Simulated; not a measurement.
Geometry relaxation of SiH4

The run: geometry relaxation of SiH4. Method and program: RKS PBE0-D4/def2-TZVP.

Figures and captions count atoms from 1; the log counts them from 0 in places.

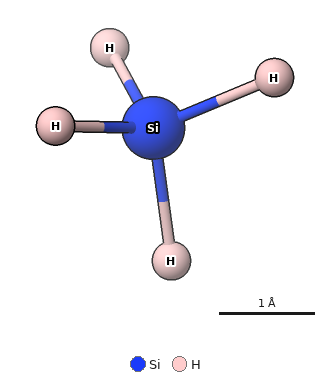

The starting structure (ball-and-stick view, seen at a tilt).

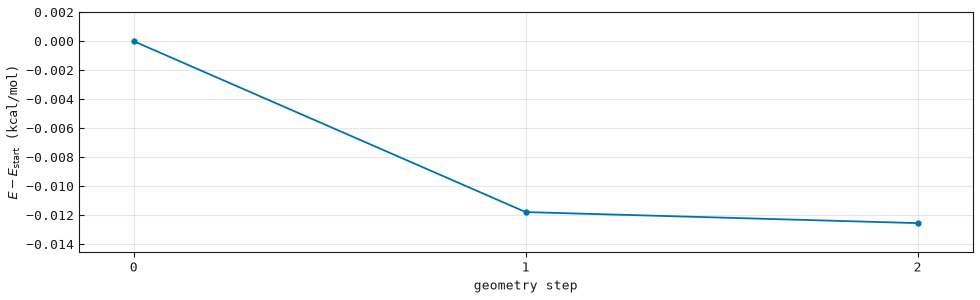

Progress of the relaxation, step by step (the first geometry is step 0 here and step 1 in the log). Si1 moves most after the best rigid fit: 0.007 Å. Largest moves by element: Si 0.007 Å, H 0.005 Å. After 2 geometry steps the energy has fallen by 0.01 kcal/mol. The largest force component goes from 0.13 to 0.00047 eV/Å. (Atoms are counted from 1 in the order of the input.)

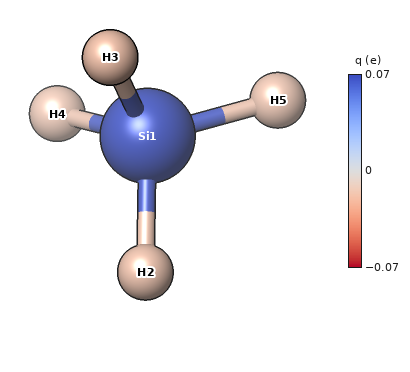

Mulliken charges, as the colour of each atom (ball-and-stick view, seen at a tilt; atoms are numbered from 1 in the order of the input; Mulliken charges depend strongly on the basis). By element: Si +0.07 and H −0.02 e.

The input that produced these results follows, with the program's output.

**Input**
```yaml
crystal:
  periodic: [false, false, false]
  atoms:
    - {symbol: Si, position_ang: [0.031774, 0.023781, 1.983507]}
    - {symbol: H, position_ang: [-1.370623, -0.056676, 1.504430]}
    - {symbol: H, position_ang: [0.034153, 0.043544, 3.470610]}
    - {symbol: H, position_ang: [0.666105, 1.267537, 1.480642]}
    - {symbol: H, position_ang: [0.795317, -1.158126, 1.512372]}
basis:
  gaussian: {orbitals: def2-TZVP}
hamiltonian: {xc: pbe0, dispersion: d4}
relax: {f_tol: 0.005, max_steps: 200}
```

Command:
```bash
dft run in.yaml --threads 4 --pin off --events-out ev --progress --plain --max-ram 9574MiB
```

**What the program printed**
```
Functional definition: PBE0
  name "PBE0"
  cite "Adamo & Barone, J. Chem. Phys. 110, 6158 (1999) doi:10.1063/1.478522"
  cite "Perdew, Burke & Ernzerhof, Phys. Rev. Lett. 77, 3865 (1996) doi:10.1103/PhysRevLett.77.3865"
  parent pbe
  parameter a = 0.25
  parameter kappa = 0.804
  parameter beta = 0.06672455060314922
  exchange = (1 - a)*pbe_x(kappa = kappa, mu = beta*pi^2/3) + a*exact_x
  correlation = pbe_c(beta = beta)
444 factors; their error is unknown
mean field evaluation 1: about -7938.7872 eV, gradient 8.5e0 eV
mean field evaluation 2: about -7939.0062 eV, gradient 3.9e0 eV
mean field evaluation 4: about -7939.0506 eV, gradient 8.0e-2 eV
mean field evaluation 8: about -7939.0849 eV, gradient 5.0e-4 eV
mean field -7939.08485632 eV, -291.7559871649 hartree, gradient 1.6e-5 eV, S^2 0.000000; 0 other end points of the search recorded, 0 dependent functions left out
the calculation of the forces begins
reference -7939.08488262 eV, -291.7559881314 hartree; 9, 9 occupied and 52, 52 virtual orbitals, 444 factors
relax step   1: F+E_penalty+E_count = -7939.11943796 eV  Δ(F+E_penalty+E_count) = +0.000e0 eV  max|allowed force component| = 1.298e-1 eV/Å  Δτ_max = 0.0000 Å  (18 SCF iters, accepted)
these checks for a lower state are left out or cut short: starts, cluster_reference, orbital_swaps, neighbouring_geometries, increment
444 factors; their error is unknown
mean field evaluation 16: about -7939.0854 eV, gradient 2.8e-5 eV
mean field -7939.08536742 eV, -291.7560059474 hartree, gradient 2.8e-5 eV, S^2 0.000000; 0 other end points of the search recorded, 0 dependent functions left out
the calculation of the forces begins
reference -7939.08539372 eV, -291.7560069139 hartree; 9, 9 occupied and 52, 52 virtual orbitals, 444 factors
relax step   2: F+E_penalty+E_count = -7939.11994894 eV  Δ(F+E_penalty+E_count) = -5.110e-4 eV  max|allowed force component| = 1.938e-2 eV/Å  Δτ_max = 0.0078 Å  (20 SCF iters, accepted)
these checks for a lower state are left out or cut short: starts, cluster_reference, orbital_swaps, neighbouring_geometries, increment
444 factors; their error is unknown
mean field -7939.08540055 eV, -291.7560071647 hartree, gradient 5.0e-5 eV, S^2 0.000000; 0 other end points of the search recorded, 0 dependent functions left out
the calculation of the forces begins
reference -7939.08542685 eV, -291.7560081312 hartree; 9, 9 occupied and 52, 52 virtual orbitals, 444 factors
relax step   3: F+E_penalty+E_count = -7939.11998197 eV  Δ(F+E_penalty+E_count) = -3.303e-5 eV  max|allowed force component| = 4.712e-4 eV/Å  Δτ_max = 0.0020 Å  (15 SCF iters, accepted)
444 factors; their error is unknown
mean field evaluation 32: about -7939.0854 eV, gradient 2.9e-5 eV
mean field -7939.08540055 eV, -291.7560071647 hartree, gradient 5.0e-5 eV, S^2 0.000000; 1 other end points of the search recorded, 0 dependent functions left out
the calculation of the forces begins
reference -7939.08542685 eV, -291.7560081312 hartree; 9, 9 occupied and 52, 52 virtual orbitals, 444 factors
Total energy: -7939.12000827 eV, -291.7572789750 hartree
Atom 0 at     0.031346     0.024012     1.990315 Å, force     0.000003    -0.000009    -0.000471 eV/Å
Atom 1 at    -1.367754    -0.056777     1.499948 Å, force     0.000123     0.000008     0.000050 eV/Å
Atom 2 at     0.035096     0.043621     3.474896 Å, force    -0.000026    -0.000000     0.000395 eV/Å
Atom 3 at     0.664668     1.265085     1.477377 Å, force    -0.000041    -0.000140     0.000011 eV/Å
Atom 4 at     0.793370    -1.155881     1.509026 Å, force    -0.000058     0.000141     0.000015 eV/Å
Dipole moment:     0.000000    -0.000000     0.000004 e Å
```

**Trajectory as extended XYZ (Å, eV, eV/Å), 3 frames, from step=1 to step=3**
```
5
Properties=species:S:1:pos:R:3:forces:R:3 step=1 energy=-7939.11944
Si    0.0318    0.0238    1.9835   -0.0084   0.0045   0.1298
H    -1.3706   -0.0567    1.5044    0.0028  -0.0013  -0.0332
H     0.0342    0.0435    3.4706    0.0041  -0.0007  -0.0359
H     0.6661    1.2675    1.4806    0.0007   0.0003  -0.0301
H     0.7953   -1.1581    1.5124    0.0007  -0.0028  -0.0306
5
Properties=species:S:1:pos:R:3:forces:R:3 step=2 energy=-7939.11995
Si    0.0313    0.0240    1.9913   -0.0007   0.0003   0.0061
H    -1.3668   -0.0568    1.4988   -0.0058   0.0000   0.0055
H     0.0353    0.0436    3.4769   -0.0010  -0.0002  -0.0194
H     0.6642    1.2642    1.4765    0.0031   0.0064   0.0040
H     0.7928   -1.1550    1.5081    0.0043  -0.0064   0.0039
5
Properties=species:S:1:pos:R:3:forces:R:3 step=3 energy=-7939.11998
Si    0.0313    0.0240    1.9903    0.0000   0.0000  -0.0005
H    -1.3678   -0.0568    1.4999    0.0001   0.0000   0.0001
H     0.0351    0.0436    3.4749    0.0000   0.0000   0.0004
H     0.6647    1.2651    1.4774    0.0000  -0.0001   0.0000
H     0.7934   -1.1559    1.5090   -0.0001   0.0001   0.0000
```

**Key numbers**

| quantity | value |
| --- | --- |
| outcome | converged |
| total energy | −7939.1200 eV |
| mean-field energy | −7939.0854 eV |
| dispersion energy | −0.0346 eV |
| SCF solution under orbital rotations | stable |
| largest force (length of the vector) at the end | under 0.001 eV/Å |
| dipole moment | 0.00 D |
| hardware | 4 threads of Arm Neoverse V1, 23 GiB of memory available, shared host |
| wall time | 1 s (CPU time 3 s) |
| peak memory | 0.55 GiB |
